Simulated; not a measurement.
# Zone-centre vibrations of K₂Te

K₂Te in the cubic space group Fm3̄m, with a = 7.921 Å. Zone-centre modes computed with LDA by linear response (a plane-wave cutoff of 925 eV and 6 × 6 × 6 k-points). Each line is drawn with a width of 4 cm⁻¹, chosen for the plot; the lines are those of transverse modes, and the longitudinal ones of polar modes lie higher.

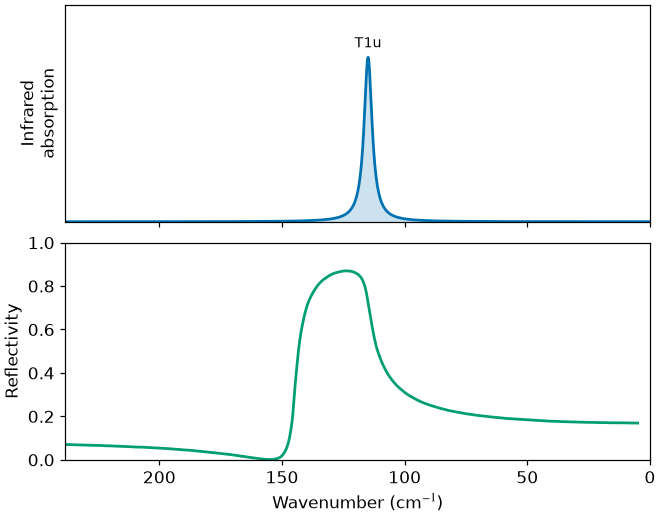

Of the 9 modes at the zone centre three are acoustic. The other 6 lie at two frequencies. Only the T1u mode at 114.9 cm⁻¹ shows in the infrared spectrum. The vibrations raise the dielectric constant from 3.61 (electrons alone) to 5.75. By the Lyddane–Sachs–Teller relation the longitudinal partner of the single infrared mode then lies at 145 cm⁻¹. More than 80 % of the light is reflected from about 115 to 135 cm⁻¹: the reststrahlen band. The reflectivity treats each mode as an oscillator whose damping is assumed to be 2 % of its frequency.

| frequency (cm⁻¹) | modes | symmetry | infrared (strongest = 100) |
| --- | --- | --- | --- |
| 114.9 | 3 | T1u | 100 |
| 117.7 | 3 | T2g | 0 |

Run time: 60 s on 4 threads of Arm Neoverse V2, shared host (DFPT phonons, LDA, K2Te, 3 atoms, k-mesh 6×6×6, cutoff 925.2 eV).
